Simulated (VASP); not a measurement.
# LaSb: convergence with the SCF solver and k-mesh, part 3 of 3

How sensitive are energy, pressure and forces of LaSb to the SCF solver and k-mesh? The atoms are off their equilibrium sites, so that forces can be compared too. The series runs use PBEsol. The atoms of the start are displaced at random from the sites of a Fm-3m cell.

VASP 6.6.1; PBEsol; plane waves and PAW (La, Sb).

So far. Step 9 (SCF solver: IMIX = 1, AMIX = 0.2): Against the first of the series the energy stays within 0.01 meV an atom; the pressure moves by -0.01 GPa, after 41 cycles in 81 s. Step 11 (K-mesh: 2 2 2): The series starts at -5.7965 eV an atom and -0.81 GPa, after 13 cycles in 9.4 s.

## 12. K-mesh: 3 3 3

INCAR

```
SYSTEM = LaSb
PREC = Accurate
ENCUT = 400
EDIFF = 1E-06
NELM = 100
ISMEAR = -1
SIGMA = 0.05
LREAL = .FALSE.
ALGO = Normal
GGA = PS
NBANDS = 14
LORBIT = 11
LWAVE = .FALSE.
LCHARG = .FALSE.
KPAR = 2
ISIF = 2
```

POSCAR

```
LaSb
1.0
    0.0000000000      3.2450000000      3.2450000000
    3.2450000000      0.0000000000      3.2450000000
    3.2450000000      3.2450000000      0.0000000000
La Sb
1 1
Direct
   -0.0065360000     -0.0081520000      0.0162880000
    0.4939630000      0.4980670000      0.5022080000
```

KPOINTS

```
Automatic mesh
0
Gamma
3 3 3
0 0 0
```

PAW data sets: La and Sb (PBE family, release 64).

On the command line:

```console
$ mpirun -np 2 vasp_std
```

Output:

```text
[... set-up lines as in an earlier step ...]
 entering main loop
       N       E                     dE             d eps       ncg     rms          rms(c)
DAV:   1     0.125589331795E+03    0.12559E+03   -0.47049E+03   392   0.111E+03
DAV:   2    -0.119669889329E+01   -0.12679E+03   -0.11980E+03   512   0.195E+02
DAV:   3    -0.117847213735E+02   -0.10588E+02   -0.10319E+02   586   0.901E+01
DAV:   4    -0.123044691958E+02   -0.51975E+00   -0.51796E+00   768   0.159E+01
[...]
DAV:  13    -0.122348419165E+02   -0.11437E-04   -0.81011E-05   676   0.547E-02    0.696E-03
DAV:  14    -0.122348423468E+02   -0.43030E-06   -0.10357E-05   736   0.202E-02    0.237E-03
DAV:  15    -0.122348422624E+02    0.84474E-07   -0.29116E-07   396   0.406E-03
   1 F= -.12234842E+02 E0= -.12226616E+02  d E =-.164534E-01
```

The job ended after 16 s (2 MPI ranks of Intel Xeon Platinum 8488C (Sapphire Rapids), shared host; peak memory 0.32 GiB; 21 s of CPU time).

Parts of OUTCAR (step 12):

```text
  Total       -0.3343547     -0.2967596     -0.3390647     -0.0256645      0.0217658      0.0121812
  in kB       -7.8386979     -6.9573075     -7.9491213     -0.6016859      0.5102829      0.2855797
  external PRESSURE =      -7.5817089 kB  Pullay stress =       0.0000000 kB

 POSITION                                       TOTAL-FORCE (eV/Angst)
 -----------------------------------------------------------------------------------
      3.27140      3.27665      6.44234        -0.042452     -0.065710      0.036687
      3.24589      3.23257      3.21914         0.042452      0.065710     -0.036687
 -----------------------------------------------------------------------------------
    total drift:                               -0.000062     -0.000090      0.000094

  FREE ENERGIE OF THE ION-ELECTRON SYSTEM (eV)
  ---------------------------------------------------
  free  energy   TOTEN  =       -12.2348422624 eV

  energy  without entropy=      -12.2183888521  energy(sigma->0) =      -12.22661556

[... 1 part as in an earlier step ...]

[... 2 further parts left out ...]
[key lines of the parts left out:]
E-fermi :   6.5750
```

Against the run before the energy moves by -316.83 meV an atom and the pressure by +0.05 GPa, after 15 cycles in 16 s.

## 13. K-mesh: 4 4 4

INCAR is that of step 12.

POSCAR is that of step 12.

KPOINTS

```
Automatic mesh
0
Gamma
4 4 4
0 0 0
```

On the command line:

```console
$ mpirun -np 2 vasp_std
```

Output:

```text
[... set-up lines as in an earlier step ...]
 entering main loop
       N       E                     dE             d eps       ncg     rms          rms(c)
DAV:   1     0.122658200173E+03    0.12266E+03   -0.45620E+03  1008   0.105E+03
DAV:   2    -0.147840767530E+01   -0.12414E+03   -0.11784E+03  1328   0.196E+02
DAV:   3    -0.118537537112E+02   -0.10375E+02   -0.10091E+02  1404   0.898E+01
DAV:   4    -0.124319832129E+02   -0.57823E+00   -0.57449E+00  1904   0.164E+01
[...]
DAV:  13    -0.123647131449E+02   -0.11029E-04   -0.34593E-05  1474   0.330E-02    0.126E-02
DAV:  14    -0.123647158256E+02   -0.26807E-05   -0.17349E-05  1812   0.277E-02    0.880E-03
DAV:  15    -0.123647163439E+02   -0.51828E-06   -0.32414E-06  1446   0.127E-02
   1 F= -.12364716E+02 E0= -.12363971E+02  d E =-.149039E-02
```

Elapsed: 21 s, on 2 MPI ranks; peak memory 0.36 GiB.

OUTCAR, selected parts (step 13):

```text
  Total       -0.3411817     -0.3129421     -0.3452659     -0.0123741      0.0104598      0.0059731
  in kB       -7.9987520     -7.3366947     -8.0945015     -0.2901009      0.2452218      0.1400358
  external PRESSURE =      -7.8099828 kB  Pullay stress =       0.0000000 kB

 POSITION                                       TOTAL-FORCE (eV/Angst)
 -----------------------------------------------------------------------------------
      3.27140      3.27665      6.44234        -0.088387     -0.154185      0.075430
      3.24589      3.23257      3.21914         0.088387      0.154185     -0.075430
 -----------------------------------------------------------------------------------
    total drift:                                0.000060      0.000185     -0.000033

  FREE ENERGIE OF THE ION-ELECTRON SYSTEM (eV)
  ---------------------------------------------------
  free  energy   TOTEN  =       -12.3647163439 eV

  energy  without entropy=      -12.3632259501  energy(sigma->0) =      -12.36397115

[... 1 part as in an earlier step ...]

[... 2 further parts left out ...]
[key lines of the parts left out:]
E-fermi :   6.5974
```

Against the run before the energy moves by -68.68 meV an atom and the pressure by -0.02 GPa, after 15 cycles in 21 s.

## 14. K-mesh: 5 5 5

INCAR is that of step 13.

POSCAR is that of step 13.

KPOINTS

```
Automatic mesh
0
Gamma
5 5 5
0 0 0
```

On the command line:

```console
$ mpirun -np 2 vasp_std
```

Output:

```text
[... set-up lines as in an earlier step ...]
 entering main loop
       N       E                     dE             d eps       ncg     rms          rms(c)
[... 15 cycles as in an earlier step ...]
   1 F= -.12388421E+02 E0= -.12385712E+02  d E =-.541729E-02
```

The job ended after 45 s (2 MPI ranks; peak memory 0.39 GiB).

Parts of OUTCAR (step 14):

```text
[... 6 parts as in an earlier step ...]

[... 1 further part left out ...]
[key lines of the parts left out:]
E-fermi :   6.4640
```

Against the run before the energy moves by -10.87 meV an atom and the pressure by -0.11 GPa, after 15 cycles in 45 s.

## 15. K-mesh: 7 7 7

INCAR is that of step 14.

POSCAR is that of step 14.

KPOINTS

```
Automatic mesh
0
Gamma
7 7 7
0 0 0
```

On the command line:

```console
$ mpirun -np 2 vasp_std
```

Output:

```text
[... set-up lines as in an earlier step ...]
 entering main loop
       N       E                     dE             d eps       ncg     rms          rms(c)
DAV:   1     0.125588710808E+03    0.12559E+03   -0.45853E+03  4824   0.107E+03
DAV:   2    -0.102783893443E+01   -0.12662E+03   -0.12032E+03  6268   0.195E+02
DAV:   3    -0.118765051729E+02   -0.10849E+02   -0.10622E+02  6622   0.914E+01
DAV:   4    -0.124701473631E+02   -0.59364E+00   -0.58923E+00  9184   0.168E+01
[...]
DAV:  13    -0.124011904688E+02   -0.11765E-04   -0.54098E-05  8036   0.401E-02    0.896E-03
DAV:  14    -0.124011915897E+02   -0.11209E-05   -0.78542E-06  8564   0.175E-02    0.452E-03
DAV:  15    -0.124011917767E+02   -0.18699E-06   -0.29640E-06  7226   0.110E-02
   1 F= -.12401192E+02 E0= -.12399827E+02  d E =-.273021E-02
```

Elapsed: 78 s, on 2 MPI ranks; peak memory 0.55 GiB; 2.4 min of CPU time.

Parts of OUTCAR (step 15):

```text
  Total       -0.3994580     -0.3670814     -0.4038014     -0.0121364      0.0102709      0.0058185
  in kB       -9.3649960     -8.6059513     -9.4668236     -0.2845282      0.2407936      0.1364096
  external PRESSURE =      -9.1459237 kB  Pullay stress =       0.0000000 kB

 POSITION                                       TOTAL-FORCE (eV/Angst)
 -----------------------------------------------------------------------------------
      3.27140      3.27665      6.44234        -0.090528     -0.156506      0.077352
      3.24589      3.23257      3.21914         0.090528      0.156506     -0.077352
 -----------------------------------------------------------------------------------
    total drift:                                0.000008      0.000059      0.000015

  FREE ENERGIE OF THE ION-ELECTRON SYSTEM (eV)
  ---------------------------------------------------
  free  energy   TOTEN  =       -12.4011917767 eV

  energy  without entropy=      -12.3984615711  energy(sigma->0) =      -12.39982667

[... 1 part as in an earlier step ...]

[... 2 further parts left out ...]
[key lines of the parts left out:]
E-fermi :   6.5130
```

Against the run before the energy moves by -7.06 meV an atom and the pressure by -0.02 GPa, after 15 cycles in 78 s.

## 16. K-mesh: 9 9 9

INCAR is that of step 15.

POSCAR is that of step 15.

KPOINTS

```
Automatic mesh
0
Gamma
9 9 9
0 0 0
```

On the command line:

```console
$ mpirun -np 2 vasp_std
```

Output:

```text
[... set-up lines as in an earlier step ...]
 entering main loop
       N       E                     dE             d eps       ncg     rms          rms(c)
DAV:   1     0.124900608767E+03    0.12490E+03   -0.46125E+03 10228   0.108E+03
DAV:   2    -0.747456535039E+00   -0.12565E+03   -0.11942E+03 13216   0.196E+02
DAV:   3    -0.118072578990E+02   -0.11060E+02   -0.10819E+02 13818   0.924E+01
DAV:   4    -0.124726684079E+02   -0.66541E+00   -0.65536E+00 19700   0.178E+01
[...]
DAV:  13    -0.124030750405E+02   -0.12173E-04   -0.55079E-05 17622   0.404E-02    0.900E-03
DAV:  14    -0.124030763239E+02   -0.12834E-05   -0.77188E-06 17826   0.178E-02    0.452E-03
DAV:  15    -0.124030765640E+02   -0.24009E-06   -0.38085E-06 15262   0.124E-02
   1 F= -.12403077E+02 E0= -.12401908E+02  d E =-.233756E-02
```

Run time: 2.3 min. Hardware: 2 MPI ranks; peak memory 0.84 GiB.

OUTCAR, selected parts (step 16):

```text
  Total       -0.4073462     -0.3738322     -0.4118321     -0.0115142      0.0097367      0.0055860
  in kB       -9.5499303     -8.7642183     -9.6550979     -0.2699416      0.2282693      0.1309602
  external PRESSURE =      -9.3230821 kB  Pullay stress =       0.0000000 kB

 POSITION                                       TOTAL-FORCE (eV/Angst)
 -----------------------------------------------------------------------------------
      3.27140      3.27665      6.44234        -0.091567     -0.158679      0.078203
      3.24589      3.23257      3.21914         0.091567      0.158679     -0.078203
 -----------------------------------------------------------------------------------
    total drift:                                0.000009      0.000057      0.000023

  FREE ENERGIE OF THE ION-ELECTRON SYSTEM (eV)
  ---------------------------------------------------
  free  energy   TOTEN  =       -12.4030765640 eV

  energy  without entropy=      -12.4007390051  energy(sigma->0) =      -12.40190778

[... 1 part as in an earlier step ...]

[... 2 further parts left out ...]
[key lines of the parts left out:]
E-fermi :   6.5536
```

Against the run before the energy moves by -1.04 meV an atom and the pressure by -0.02 GPa, after 15 cycles in 2.3 min.

## 17. K-mesh: 11 11 11

INCAR is that of step 16.

POSCAR is that of step 16.

KPOINTS

```
Automatic mesh
0
Gamma
11 11 11
0 0 0
```

On the command line:

```console
$ mpirun -np 2 vasp_std
```

Output:

```text
[... set-up lines as in an earlier step ...]
 entering main loop
       N       E                     dE             d eps       ncg     rms          rms(c)
DAV:   1     0.123873541699E+03    0.12387E+03   -0.46221E+03 18656   0.108E+03
DAV:   2    -0.106839288008E+01   -0.12494E+03   -0.11882E+03 24176   0.197E+02
DAV:   3    -0.118686103634E+02   -0.10800E+02   -0.10583E+02 25500   0.911E+01
DAV:   4    -0.124727173665E+02   -0.60411E+00   -0.59875E+00 35598   0.168E+01
[...]
DAV:  13    -0.124034550412E+02   -0.12091E-04   -0.54969E-05 31630   0.407E-02    0.887E-03
DAV:  14    -0.124034563107E+02   -0.12695E-05   -0.83375E-06 32598   0.179E-02    0.454E-03
DAV:  15    -0.124034565173E+02   -0.20665E-06   -0.35096E-06 28116   0.122E-02
   1 F= -.12403457E+02 E0= -.12402483E+02  d E =-.194764E-02
```

It took 3.2 min on 2 MPI ranks; peak memory 1.3 GiB; 6.2 min of CPU time.

Parts of OUTCAR (step 17):

```text
  Total       -0.4088720     -0.3751761     -0.4133624     -0.0113640      0.0096303      0.0055505
  in kB       -9.5856994     -8.7957240     -9.6909756     -0.2664216      0.2257747      0.1301264
  external PRESSURE =      -9.3574663 kB  Pullay stress =       0.0000000 kB

 POSITION                                       TOTAL-FORCE (eV/Angst)
 -----------------------------------------------------------------------------------
      3.27140      3.27665      6.44234        -0.091200     -0.158477      0.077862
      3.24589      3.23257      3.21914         0.091200      0.158477     -0.077862
 -----------------------------------------------------------------------------------
    total drift:                                0.000012      0.000061      0.000021

  FREE ENERGIE OF THE ION-ELECTRON SYSTEM (eV)
  ---------------------------------------------------
  free  energy   TOTEN  =       -12.4034565173 eV

  energy  without entropy=      -12.4015088797  energy(sigma->0) =      -12.40248270

[... 1 part as in an earlier step ...]

[... 2 further parts left out ...]
[key lines of the parts left out:]
E-fermi :   6.5867
```

Against the run before the energy moves by -0.29 meV an atom while the pressure stays within 0.01 GPa, after 15 cycles in 3.2 min.

## 18. The k-mesh series as a table

This step: convergence of PBEsol results with the mesh; plane waves and PAW (VASP 6.6.1).

This step runs nothing: it gathers the runs above.

Differences are taken from the run with 11 11 11. Results of the series, by row:

```csv
setting,status,energy less the reference (meV/atom),pressure (GPa),largest force difference (meV/Å),SCF cycles,wall time (s)
2 2 2,converged,404.8,-0.8091,149.7,13,9.4
3 3 3,converged,87.93,-0.7582,92.77,15,16
4 4 4,converged,19.26,-0.781,4.292,15,21
5 5 5,converged,8.385,-0.8945,29.41,15,45
7 7 7,converged,1.328,-0.9146,1.971,15,78
9 9 9,converged,0.2875,-0.9323,0.367,15,140
11 11 11,converged,0,-0.9357,0,15,192
```

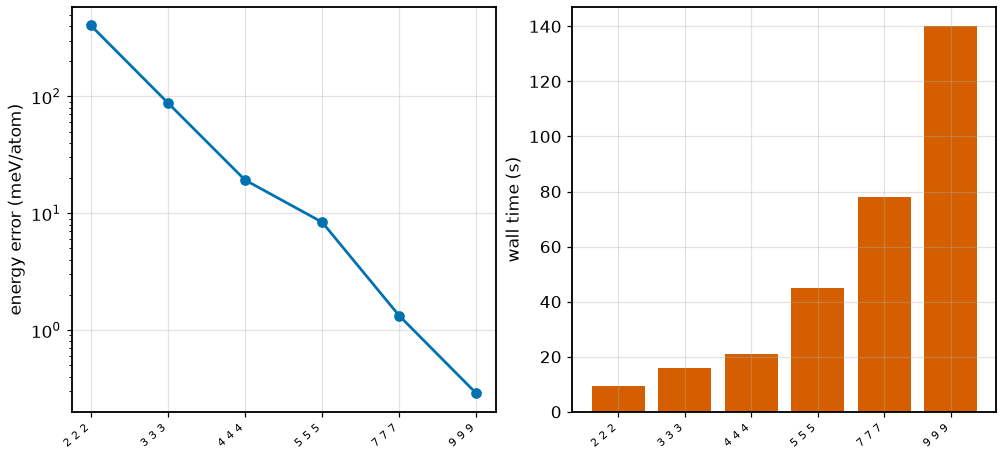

The energy error in size, against the reference run (errors under 0.01 are drawn at 0.01), and the wall time by setting.

## 19. Results

```json
{"fewest SCF cycles": "AMIX = 0.8 (12)", "most SCF cycles among converged runs": "IMIX = 1, AMIX = 0.2 (41)", "spread of the pressure over the SCF solver": "0.0167 GPa", "spread of the energy over the SCF solver": "0.00497 meV/atom", "k-mesh from which the energy stays within 10 meV/atom of the reference": "5 5 5", "k-mesh from which the energy stays within 1 meV/atom of the reference": "9 9 9", "k-mesh from which the pressure stays within 0.2 GPa of the reference": "2 2 2", "spread of the pressure over the k-mesh": "0.178 GPa", "spread of the energy over the k-mesh": "405 meV/atom"}
```

What this shows: All SCF solvers that converged agree within 0.05 meV an atom. No setting beats the 29 s of ALGO = Normal by a fifth or more; the slowest converged run is IMIX = 1, AMIX = 0.2, at 81 s. On a shared host such times are rough. From 9 9 9 on, the energy stays within 1 meV an atom of the reference, at 73 % of its time. The pressure holds within 0.2 GPa from 2 2 2 on. A metal's Fermi surface slows this convergence. Differences are taken from the run with 11 11 11, which is itself not the exact limit. ALGO = VeryFast and ALGO = Damped did not converge. The runs at 2 2 2; 3 3 3 are over 30 meV an atom or 2 GPa off and describe the material poorly.

[Lines on the potential files, build, host, timing and source positions are cut from VASP's logs without a mark.]

[Logs are printed without paths, hosts, clocks, repeated set-up lines and the standing remarks that a program may print on its own settings, such as how far it seeks lower states.]

[Hosts, paths, dates, database ids (printed as entryN), source tags and the programs' standing remarks are cut or masked in the printed files.]

[A measured line is paired with the nearest computed mode of its activity, which favours agreement.]

[In band tables of VASP the shares of atoms and orbitals are scaled to a sum of 1 inside the atoms' spheres.]
